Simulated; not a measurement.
# Ga2O3 (R-3c): Ga_i (4-fold void), q = +2

How does the lattice of Ga2O3 (R-3c) respond to Ga_i (4-fold void) at charge +2, and which states lie at the filling edge? The model is a cell of 80 host atoms with 1 Ga put in.

Method: plane-wave PAW DFT, PBEsol; relaxation and single points of a defect supercell at fixed charge in a uniform background.

## Step 1: The starting structure

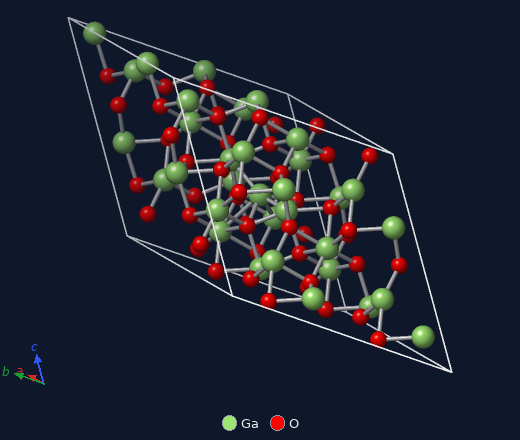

Start, viewed from a free direction; gallium green, oxygen red.

The cell holds 81 atoms: 33 Ga and 48 O. Cell: a = 10.665 Å, b = 10.665 Å, c = 10.665 Å, α = 55.9°, β = 55.9°, γ = 55.9°. It derives from Ga2O3 (space group R-3c). Nearest the centre at fractional (0.043, 0.489, 0.447): Ga81 at 0.00 Å, Ga41 at 1.82 Å, O26 at 1.82 Å, O69 at 1.82 Å, O8 at 1.82 Å, Ga33 at 2.18 Å, O75 at 2.42 Å, O17 at 2.42 Å. The cell carries charge +2.

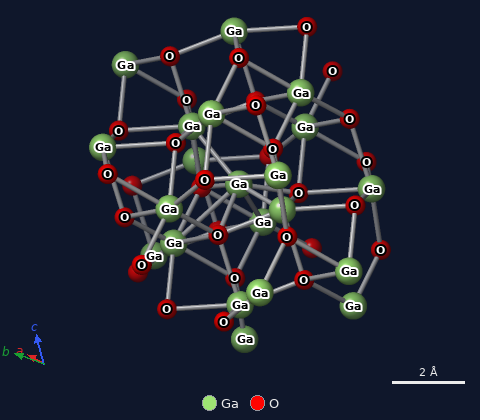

The atoms within 5 Å of the centre.

As a file:

```xyz
81
Lattice="5.0010 2.8873 8.9658 -5.0010 2.8873 8.9658 0.0000 -5.7747 8.9658" Properties=species:S:1:pos:R:3 pbc="T T T"
Ga    0.0000    0.0000   11.5084
Ga    0.0000    0.0000    8.6647
Ga    0.0000    0.0000    1.9403
Ga    0.0000    0.0000    4.7840
O     0.7571    1.5760    5.6036
O     0.9863   -1.4437    5.6036
O    -1.7434   -0.1323    5.6036
O    -0.7571   -1.5760    7.8451
O     1.7434    0.1323    7.8451
O    -0.9863    1.4437    7.8451
Ga    0.0000   -2.8873   15.9913
Ga    0.0000   -2.8873   13.1476
Ga    0.0000   -2.8873    6.4232
Ga    0.0000   -2.8873    9.2670
O     0.7571   -1.3114   10.0866
O     0.9863   -4.3310   10.0866
O    -1.7434   -3.0197   10.0866
O    -0.7571   -4.4633   12.3280
O     1.7434   -2.7550   12.3280
O    -0.9863   -1.4437   12.3280
Ga   -2.5005    1.4437   15.9913
Ga   -2.5005    1.4437   13.1476
Ga   -2.5005    1.4437    6.4232
Ga   -2.5005    1.4437    9.2670
O    -1.7434    3.0197   10.0866
O    -1.5142    0.0000   10.0866
O    -4.2439    1.3114   10.0866
O    -3.2576   -0.1323   12.3280
O    -0.7571    1.5760   12.3280
O    -3.4868    2.8873   12.3280
Ga   -2.5005   -1.4437   20.4742
Ga   -2.5005   -1.4437   17.6305
Ga   -2.5005   -1.4437   10.9061
Ga   -2.5005   -1.4437   13.7499
O    -1.7434    0.1323   14.5695
O    -1.5142   -2.8873   14.5695
O    -4.2439   -1.5760   14.5695
O    -3.2576   -3.0197   16.8109
O    -0.7571   -1.3114   16.8109
O    -3.4868    0.0000   16.8109
Ga    2.5005    1.4437   15.9913
Ga    2.5005    1.4437   13.1476
Ga    2.5005    1.4437    6.4232
Ga    2.5005    1.4437    9.2670
O     3.2576    3.0197   10.0866
O     3.4868    0.0000   10.0866
O     0.7571    1.3114   10.0866
O     1.7434   -0.1323   12.3280
O     4.2439    1.5760   12.3280
O     1.5142    2.8873   12.3280
Ga    2.5005   -1.4437   20.4742
Ga    2.5005   -1.4437   17.6305
Ga    2.5005   -1.4437   10.9061
Ga    2.5005   -1.4437   13.7499
O     3.2576    0.1323   14.5695
O     3.4868   -2.8873   14.5695
O     0.7571   -1.5760   14.5695
O     1.7434   -3.0197   16.8109
O     4.2439   -1.3114   16.8109
O     1.5142    0.0000   16.8109
Ga    0.0000    2.8873   20.4742
Ga    0.0000    2.8873   17.6305
Ga    0.0000    2.8873   10.9061
Ga    0.0000    2.8873   13.7499
O     0.7571    4.4633   14.5695
O     0.9863    1.4437   14.5695
O    -1.7434    2.7550   14.5695
O    -0.7571    1.3114   16.8109
O     1.7434    3.0197   16.8109
O    -0.9863    4.3310   16.8109
Ga    0.0000    0.0000   24.9572
Ga    0.0000    0.0000   22.1134
Ga    0.0000    0.0000   15.3891
Ga    0.0000    0.0000   18.2328
O     0.7571    1.5760   19.0524
O     0.9863   -1.4437   19.0524
O    -1.7434   -0.1323   19.0524
O    -0.7571   -1.5760   21.2938
O     1.7434    0.1323   21.2938
O    -0.9863    1.4437   21.2938
Ga   -2.2294   -1.0461    8.7786
```

The host's dielectric constants go in as inputs: (4.48, 4.48, 4.34) for the electrons alone, (13.08, 13.08, 18.82) with the ions, computed on the host (DFPT, PBEsol).

The cell's shortest repeat is 10.0 Å.

The run is spin-polarised, with the moment locked to 1 μB.

## Step 2: Relaxation, PBEsol

Each atom starts 0.05 Å or so off its site in a random direction. Forces are taken at one point at (¼, ¼, ¼). The cell holds 2 electrons fewer than the neutral one, with a uniform background that keeps it neutral on the whole. The electron count is odd, so at least one spin is unpaired; this run locks the moment at 1 μB.

File qp2_M1.relax/input.yaml:

```yaml
crystal:
  lattice:
    - [2.50051634, 1.4436738, 4.48291352]
    - [-2.50051634, 1.4436738, 4.48291352]
    - [0.0, -2.88734754, 4.48291354]
  atoms:
    - { symbol: Ga, position: [0.85572467, 0.85572467, 0.85572467] }
    - { symbol: Ga, position: [0.64427533, 0.64427533, 0.64427533] }
    - { symbol: Ga, position: [0.14427533, 0.14427533, 0.14427533] }
    - { symbol: Ga, position: [0.35572467, 0.35572467, 0.35572467] }
    - { symbol: O, position: [0.75, 0.4472156, 0.0527844] }
    - { symbol: O, position: [0.4472156, 0.0527844, 0.75] }
    - { symbol: O, position: [0.0527844, 0.75, 0.4472156] }
    - { symbol: O, position: [0.25, 0.5527844, 0.9472156] }
    - { symbol: O, position: [0.9472156, 0.25, 0.5527844] }
    - { symbol: O, position: [0.5527844, 0.9472156, 0.25] }
  supercell: [2, 2, 2]
  defects:
    - { interstitial: { symbol: Ga, position: [0.043095, 0.488884, 0.447135] } }
total_charge: 2
basis:
  ecutwfc: 420
  xc_grid: 2
hamiltonian:
  xc: pbesol
  pseudopotentials: { kind: paw, paw: { folder: soft_1 }, xc_functional: pbe }
kpoints:
  mp_grid: { grid: [1, 1, 1], shift: [0.25, 0.25, 0.25] }
magnetization:
  spin_polarized: true
  initial_magnetization: 1
  spin_locking: { lock_magnetization: hard }
scf:
  occupations: { method: fixed }
  max_iter: 60
output:
  forces: true
  charged_corrections:
    epsilon: [4.48, 4.48, 4.34]
    static_epsilon: [13.08, 13.08, 18.82]
relax:
  f_tol: 0.02
  max_steps: 80
  random_displacement: { amplitude: 0.05, seed: 8175 }
checkpoint:
  write: "../qp2_M1.relax.run"
  compress: false
  write_wavefunctions: true
  write_every: 100000
```

Started as:

```bash
dft run input.yaml --threads 4 --pin off --max-ram 15073MiB --backend cpu --events-out ev --progress --plain --runs-dir out
```

Numbers of over 12 decimals in the logs are rounded to 6 here.

What it wrote:

```text
[... repeated set-up lines and file paths are left out, and long positions are rounded to six places ...]
Engine: dft, aarch64-unknown-linux-gnu
Pseudopotentials: kind: paw
Pseudopotential: Ga, paw, valence charge 13, recommended cutoff 420 eV (normal), soft_1/Ga.paw
Pseudopotential: O, paw, valence charge 6, recommended cutoff 420 eV (normal), soft_1/O.paw
Functional definition: PBEsol
  exchange = pbesol_x
  correlation = pbesol_c
Crystal: 81 atoms, lattice volume = 776.784 Å³
Basis set: ecut = 420 eV, 15215 PW (Γ), exchange–correlation on 144×144×144 points (8 copies of the dense FFT grid, shifted against one another)
Bands: 439, of which v1, the nominal top of the filled ones, is band 358 counted from 1 (357 counted from 0)
Symmetry: 1 space group operations
k-points: 1
Non-local potential: Ga, projectors of the file, l = 0: 2, l = 1: 2, l = 2: 3, l = 3: 1
Non-local potential: O, projectors of the file, l = 0: 2, l = 1: 2, l = 2: 1
PAW form: soft (Blöchl's): semilocal exchange-correlation on the pseudo side does not see the compensation charge
PAW frozen core: Ga, regenerated for the run's functional, and the local potential with it (the file was generated under x = pbe(κ = 0.804, μ = 0.219515), c = pbe(β = 0.066725))
PAW frozen core: O, regenerated for the run's functional, and the local potential with it (the file was generated under x = pbe(κ = 0.804, μ = 0.219515), c = pbe(β = 0.066725))
PAW one-centre angular grid: Ga, 590 points (default); XC on 64 Gauss nodes
PAW one-centre angular grid: O, 110 points (default); XC on 64 Gauss nodes
Initial density: superposition of atomic densities (chi_scale 0.1, normalization cell, long waves kept (reshape's long-wave potential 0.41 eV rms))
Starting moments: Σ|m| = 1 μB on 81 of 81 sites
Initial wavefunctions: pseudopotential atomic-orbital guess
Functional: x = pbesol(κ = 0.804, μ = 0.123457), c = pbesol(β = 0.046)
SCF iter   1: F=—  HF=-150509.356477 eV  |F-HF|=—  |Δ(HF+E_count)|=         —  Δρ=6.60e-2 (↑6.39e-2 ↓6.60e-2)  dr2=5.78e1  dr2_m=1.39e-1  M=1.000 μB ∫|m|=1.057 μB  β_m=0.30  ethr=3.10e-3  ⟨swp⟩=5.0  Hψ=2544  notcnv=0  defer=156
preconditioner: auto → Resta (q_TF=auto, 2.691 Å⁻¹)  ε∞=4.5  [insulator: Δε(μ)=1.317 eV  Ē_g=19.171 eV  n_scr=276 (ndim 8)  ℏωp=35.6 eV  f_vac=0.000  ε∞_Penn≈4.5]
spin=Collinear: Resta preconditioning applied to the charge; magnetization (m = ρ↑ − ρ↓) channel mixes plain (no charge-response kernel on spin).
SCF iter   2: F=—  HF=-150497.884218 eV  |F-HF|=—  |Δ(HF+E_count)|=    1.15e1  Δρ=4.41e-2 (↑4.26e-2 ↓4.41e-2)  dr2=2.65e1  dr2_m=6.77e-2  M=1.000 μB ∫|m|=1.061 μB  β_m=0.60  ethr=3.10e-3  ⟨swp⟩=2.0  Hψ=1670  notcnv=0  defer=158
SCF iter   3: F=—  HF=-150487.418470 eV  |F-HF|=—  |Δ(HF+E_count)|=    1.05e1  Δρ=8.06e-3 (↑7.73e-3 ↓8.06e-3)  dr2=1.35e0  dr2_m=7.39e-4  M=1.000 μB ∫|m|=1.098 μB  β_m=0.57  ethr=3.10e-3  ⟨swp⟩=2.5  Hψ=1023  notcnv=0  defer=159
SCF iter   4: F=—  HF=-150487.014650 eV  |F-HF|=—  |Δ(HF+E_count)|=   4.04e-1  Δρ=2.51e-3 (↑2.51e-3 ↓2.49e-3)  dr2=1.63e-1  dr2_m=3.78e-4  M=1.000 μB ∫|m|=1.106 μB  β_m=0.77  ethr=1.89e-4  ⟨swp⟩=3.0  Hψ=1544  notcnv=0  defer=159
SCF iter   5: F=—  HF=-150487.156383 eV  |F-HF|=—  |Δ(HF+E_count)|=   1.42e-1  Δρ=1.56e-3 (↑1.56e-3 ↓1.55e-3)  dr2=5.23e-2  dr2_m=1.11e-5  M=1.000 μB ∫|m|=1.107 μB  β_m=0.78  ethr=2.28e-5  ⟨swp⟩=3.0  Hψ=1445  notcnv=0  defer=159
SCF iter   6: F=—  HF=-150487.159047 eV  |F-HF|=—  |Δ(HF+E_count)|=   2.66e-3  Δρ=2.93e-4 (↑2.87e-4 ↓2.93e-4)  dr2=2.41e-3  dr2_m=5.55e-6  M=1.000 μB ∫|m|=1.108 μB  β_m=0.86  ethr=7.32e-6  ⟨swp⟩=2.5  Hψ=1538  notcnv=0  defer=159
SCF iter   7: F=—  HF=-150487.159910 eV  |F-HF|=—  |Δ(HF+E_count)|=   8.62e-4  Δρ=1.84e-4 (↑1.84e-4 ↓1.80e-4)  dr2=8.37e-4  dr2_m=1.38e-6  M=1.000 μB ∫|m|=1.109 μB  β_m=0.77  ethr=3.37e-7  ⟨swp⟩=2.0  Hψ=1520  notcnv=0  defer=159
SCF iter   8: F=—  HF=-150487.159865 eV  |F-HF|=—  |Δ(HF+E_count)|=   4.44e-5  Δρ=5.48e-5 (↑5.48e-5 ↓5.32e-5)  dr2=8.71e-5  dr2_m=4.55e-7  M=1.000 μB ∫|m|=1.109 μB  β_m=0.81  ethr=1.17e-7  ⟨swp⟩=2.0  Hψ=1443  notcnv=0  defer=159
SCF iter   9: F=—  HF=-150487.159893 eV  |F-HF|=—  |Δ(HF+E_count)|=   2.82e-5  Δρ=2.14e-5 (↑2.14e-5 ↓2.08e-5)  dr2=1.16e-5  dr2_m=5.36e-9  M=1.000 μB ∫|m|=1.109 μB  β_m=0.77  ethr=1.22e-8  ⟨swp⟩=2.0  Hψ=1439  notcnv=0  defer=159
SCF iter  10: F=-150487.159893 eV  HF=-150487.159896 eV  |F-HF|=2.39e-6  |Δ(HF+E_count)|=   2.43e-6  Δρ=1.28e-5 (↑1.28e-5 ↓1.25e-5)  dr2=3.95e-6  dr2_m=3.39e-9  M=1.000 μB ∫|m|=1.109 μB  ethr=1.40e-9  ⟨swp⟩=4.0  Hψ=2701  notcnv=0
SCF 1 converged in 10 iterations: F = -150487.159893 eV  dr2 = 3.95e-6
  greatest PAW one-centre occupation: 0.998 electrons in one spin orbital (limit 2), on the Ga atom at site 40 (counted from 0), in its partial waves of l = 2
relax step   1: F+E_penalty+E_count = -150487.15989345 eV  Δ(F+E_penalty+E_count) = +0.000e0 eV  max|allowed force component| = 2.054e1 eV/Å  Δτ_max = 0.0000 Å  (10 SCF iters, dr2 threshold 1.00e-5 eV, accepted)
[... the SCF cycles and remarks between the steps are left out from here to the last step ...]
relax step   2: F+E_penalty+E_count = -150493.38723969 eV  Δ(F+E_penalty+E_count) = -6.227e0 eV  max|allowed force component| = 8.327e0 eV/Å  Δτ_max = 0.1951 Å  (7 SCF iters, dr2 threshold 1.00e-4 eV, accepted)
relax step   3: F+E_penalty+E_count = -150496.23959227 eV  Δ(F+E_penalty+E_count) = -2.852e0 eV  max|allowed force component| = 1.752e0 eV/Å  Δτ_max = 0.1929 Å  (6 SCF iters, dr2 threshold 1.00e-4 eV, accepted)
relax step   4: F+E_penalty+E_count = -150497.26536969 eV  Δ(F+E_penalty+E_count) = -1.026e0 eV  max|allowed force component| = 1.008e0 eV/Å  Δτ_max = 0.2000 Å  (7 SCF iters, dr2 threshold 1.00e-4 eV, accepted)
relax step   5: F+E_penalty+E_count = -150497.54722536 eV  Δ(F+E_penalty+E_count) = -2.819e-1 eV  max|allowed force component| = 2.965e-2 eV/Å  Δτ_max = 0.1634 Å  (6 SCF iters, dr2 threshold 6.35e-5 eV, accepted)
relax step   6: F+E_penalty+E_count = -150497.54723515 eV  Δ(F+E_penalty+E_count) = -9.791e-6 eV  max|allowed force component| = 2.936e-2 eV/Å  Δτ_max = 0.0000 Å  (5 SCF iters, accepted)
SCF iter   1: F=—  HF=-150497.550301 eV  |F-HF|=—  |Δ(HF+E_count)|=         —  Δρ=5.78e-4 (↑5.46e-4 ↓5.78e-4)  dr2=3.17e-3  dr2_m=2.38e-6  M=1.000 μB ∫|m|=1.141 μB  β_m=0.30  ethr=5.67e-6  ⟨swp⟩=4.0  Hψ=1975  notcnv=0  defer=159
SCF iter   2: F=—  HF=-150497.549648 eV  |F-HF|=—  |Δ(HF+E_count)|=   6.53e-4  Δρ=4.01e-4 (↑3.78e-4 ↓4.01e-4)  dr2=1.52e-3  dr2_m=1.18e-6  M=1.000 μB ∫|m|=1.141 μB  β_m=0.62  ethr=4.43e-7  ⟨swp⟩=1.0  Hψ=956  notcnv=0  defer=159
SCF iter   3: F=—  HF=-150497.549221 eV  |F-HF|=—  |Δ(HF+E_count)|=   4.27e-4  Δρ=2.75e-5 (↑2.72e-5 ↓2.75e-5)  dr2=1.75e-5  dr2_m=5.70e-9  M=1.000 μB ∫|m|=1.141 μB  β_m=0.72  ethr=2.12e-7  ⟨swp⟩=2.5  Hψ=1266  notcnv=0  defer=159
SCF iter   4: F=—  HF=-150497.548392 eV  |F-HF|=—  |Δ(HF+E_count)|=   8.29e-4  Δρ=1.68e-5 (↑1.68e-5 ↓1.67e-5)  dr2=7.50e-6  dr2_m=1.56e-9  M=1.000 μB ∫|m|=1.141 μB  β_m=0.79  ethr=2.44e-9  ⟨swp⟩=2.0  Hψ=1443  notcnv=0  defer=150
SCF iter   5: F=—  HF=-150497.548393 eV  |F-HF|=—  |Δ(HF+E_count)|=   8.95e-7  Δρ=4.18e-6 (↑4.09e-6 ↓4.18e-6)  dr2=4.60e-7  dr2_m=1.39e-10  M=1.000 μB ∫|m|=1.141 μB  β_m=0.80  ethr=1.05e-9  ⟨swp⟩=2.0  Hψ=1435  notcnv=0  defer=150
SCF iter   6: F=—  HF=-150497.548393 eV  |F-HF|=—  |Δ(HF+E_count)|=   1.75e-8  Δρ=2.52e-6 (↑2.51e-6 ↓2.52e-6)  dr2=1.42e-7  dr2_m=3.04e-11  M=1.000 μB ∫|m|=1.141 μB  β_m=0.74  ethr=1.40e-11  ⟨swp⟩=4.0  Hψ=2806  notcnv=0
SCF iter   7: F=-150497.548393 eV  HF=-150497.548393 eV  |F-HF|=2.91e-10  |Δ(HF+E_count)|=   1.95e-8  Δρ=5.72e-7 (↑5.64e-7 ↓5.72e-7)  dr2=1.10e-8  dr2_m=2.93e-12  M=1.000 μB ∫|m|=1.141 μB  ethr=1.40e-11  ⟨swp⟩=4.0  Hψ=2304  notcnv=0
SCF 7 converged in 7 iterations: F = -150497.548393 eV  dr2 = 1.10e-8
relax step   7: F+E_penalty+E_count = -150497.54839311 eV  Δ(F+E_penalty+E_count) = -1.158e-3 eV  max|allowed force component| = 4.307e-3 eV/Å  Δτ_max = 0.0067 Å  (7 SCF iters, accepted)
NSCF: frozen V_eff on 1 k-points
the band table was solved once a step of the walk had ended and its energy, with any forces and stress, was formed, with the checks that follow a solve (3263 applications of the Hamiltonian). They found nothing against the state; [...]
SCF converged after 7 iterations
Stability checked in part: among states of this total moment the steps that led to this state did not find it unstable. No probe was made; neither looks for a lower state of another moment (fixed_total_moment; see scf.lower_state_search)
Magnetization: 1.0000 μB (358.0000 up, 357.0000 down)
Absolute magnetization: 1.0240 μB (∫|ρ↑−ρ↓|, with the PAW one-centre terms)
Spin contamination: 0.0001 ħ² per cell (⟨S²⟩ above its minimum at these occupations)
Per-site moments (μB) at R_I (Å): [(0.00540475, 0.788517), (0.00528117, 0.777201), (0.00462408, 0.787607), [... 78 left out ...]
Free energy (F): -150497.548393 eV
Harris-Foulkes:  -150497.548393 eV  (|F-HF|=2.91e-10)
Internal energy: -150497.548393 eV  (E = F + TS)
E sigma→0 (E₀):  -150497.548393 eV
Fermi energy:    12.254222 (↑ 12.254222, ↓ 9.108533) eV
--- Per-component energies (eV) ---
  E_band       = 106.459257
  E_kinetic    = 11811.597640
  E_local      = -51932.462621  (includes V_loc(G=0)·N_el)
  E_nonlocal   = -309.447516
  E_hartree    = 31383.887936
  E_xc         = -5422.308177
  E_vxc        = -6160.112702  (∫ρ·V_xc dr)
  E_paw        = -72276.112963  (= ΣΔE_a)
  E_vpaw       = -16070.921478  (= ΣTr[D̂ρ^β])
  E_aug_tail   = 0.030881  (compensation charges beyond the density's cutoff)
  E_ewald      = -63782.905704
  E_core_change = 30.172131  (= ΣΔE_core)
  E_smearing   = -0.000000  (= −TS)
  E_closure    = -0.000000  (closes the sum)
  E_deformation_potential = 37.851404  (in the stress; not in F)
  Σ components = -150497.548393   (vs F -150497.548393, Δ=0.00e0)
--- Forces (eV/Å), atoms counted from 1 ---
  atom   1  Ga     0.00220057     0.00194468     0.00209044
  atom   2  Ga     0.00062313     0.00069721    -0.00025168
  [... 5 atoms left out ...]
  atom   8  O     -0.00037599     0.00054718    -0.00200038
  [... 8 atoms left out ...]
  atom  17  O     -0.00173769     0.00072537     0.00265306
  [... 8 atoms left out ...]
  atom  26  O      0.00004904    -0.00098786     0.00271840
  [... 6 atoms left out ...]
  atom  33  Ga     0.00034419     0.00005577     0.00124677
  [... 7 atoms left out ...]
  atom  41  Ga    -0.00102711     0.00030238    -0.00113802
  [... 18 atoms left out ...]
  atom  60  O      0.00113736     0.00064867    -0.00230813
  [... 8 atoms left out ...]
  atom  69  O      0.00216600    -0.00075032    -0.00233836
  [... 5 atoms left out ...]
  atom  75  O     -0.00000507    -0.00003686     0.00186998
  [... 5 atoms left out ...]
  atom  81  Ga    -0.00083171    -0.00112186    -0.00074181
  max |Σ_I F_I| component: 4.97e-5 eV/Å
--- Charged-cell corrections in eV (Makov–Payne, q = +2.000 e, ε = [13.080, 13.080, 18.820]) ---
  F (periodic)     = -150497.548393  (uncorrected; the corrections below are reported, never added to it)
  E_corr1          = +0.612198  (monopole, q²α_M/2ε̄L, of the cell on which ε is isotropic)
  F Makov-Payne    = -150496.936195  (F + E_corr1; no measured alignment; for a localised charge, not one spread in a band: unchecked)
  no potential alignment in this run, which stands beside a crystal: run the host's input off dft write-host-input, and read the two finished runs by dft place-levels (neither reads a slab, a wire or a sheet, whose cell leaves a vacuum)
--- Band table (eV) ---
  k-point 0 ↑: bands = ["-9.7727", "-9.3002", "-9.0636", "-8.8723", [... 431 left out ...] "20.9478", "21.0126", "21.0127", "21.1505"]
  k-point 0 ↓: bands = ["-9.7560", "-9.2840", "-9.0482", "-8.8576", [... 431 left out ...] "20.9797", "21.0423", "21.0424", "21.1803"]
--- Relaxed structure (7 steps of the walk, 7 accepted, 0 SCFs on fresh bases) ---
  F+E_penalty+E_count = -150497.54839311 eV   max|allowed force component| = 4.307e-3 eV/Å
  atoms:
    - { symbol: Ga, position: [0.429372, 0.426753, 0.427287] }
    - { symbol: Ga, position: [0.329775, 0.316156, 0.316156] }
    [... 5 atoms left out ...]
    - { symbol: O, position: [0.117080, 0.294281, 0.462281] }
    [... 8 atoms left out ...]
    - { symbol: O, position: [0.037458, 0.383080, 0.705340] }
    [... 8 atoms left out ...]
    - { symbol: O, position: [0.205892, 0.537346, 0.382630] }
    [... 6 atoms left out ...]
    - { symbol: Ga, position: [0.090273, 0.590185, 0.589749] }
    [... 7 atoms left out ...]
    - { symbol: Ga, position: [0.909997, 0.409887, 0.409442] }
    [... 18 atoms left out ...]
    - { symbol: O, position: [0.794382, 0.462731, 0.616545] }
    [... 8 atoms left out ...]
    - { symbol: O, position: [0.962813, 0.616998, 0.293840] }
    [... 5 atoms left out ...]
    - { symbol: O, position: [0.883206, 0.705778, 0.536911] }
    [... 5 atoms left out ...]
    - { symbol: Ga, position: [0.000154, 0.500035, 0.499578] }
```

The job ended after 5 min (4 threads of Arm Neoverse V1, shared host; peak memory 4 GiB; 20 min of CPU time).

(Part 1 of 2 ends here.)

[Logs are printed without paths, hosts, clocks, repeated set-up lines and the standing remarks that a program may print on its own settings, such as how far it seeks lower states.]

[Hosts, paths, dates, database ids (printed as entryN), source tags and the programs' standing remarks are cut or masked in the printed files.]

[A defect's name tells the site on which it was built; relaxed atoms can leave that site.]

[For some hosts the program warned that the k-mesh of the response run may be too coarse for force constants and the static dielectric constant; such warnings are not shown here.]
